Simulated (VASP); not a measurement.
# Atoms in NaNiO₂

NaNiO₂ in the trigonal space group R3̄m; a = 2.917 Å and c = 15.178 Å. Cell and atoms were relaxed with LDA in VASP.

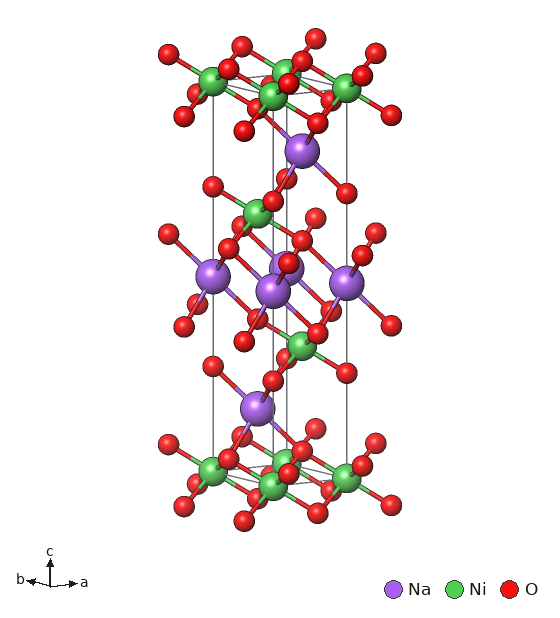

Thin lines mark the conventional cell. Atoms beyond the cell are drawn where they complete the neighbours of those inside.

**How many O atoms surround each Na, and how far away?** Six O, 2.30 Å away.

**How many O atoms surround each Ni, and how are they arranged?** Six O, at the corners of a distorted octahedron, 1.94 Å away.

The run says nothing on whether this crystal structure is the stable one.

Run time: 3.2 min on 8 MPI ranks of Intel Xeon 6975P-C (Granite Rapids), shared host (VASP, cell relaxation, LDA, spin-polarised, NaNiO2, 4 atoms, k-mesh 10×10×10, cutoff 560 eV).
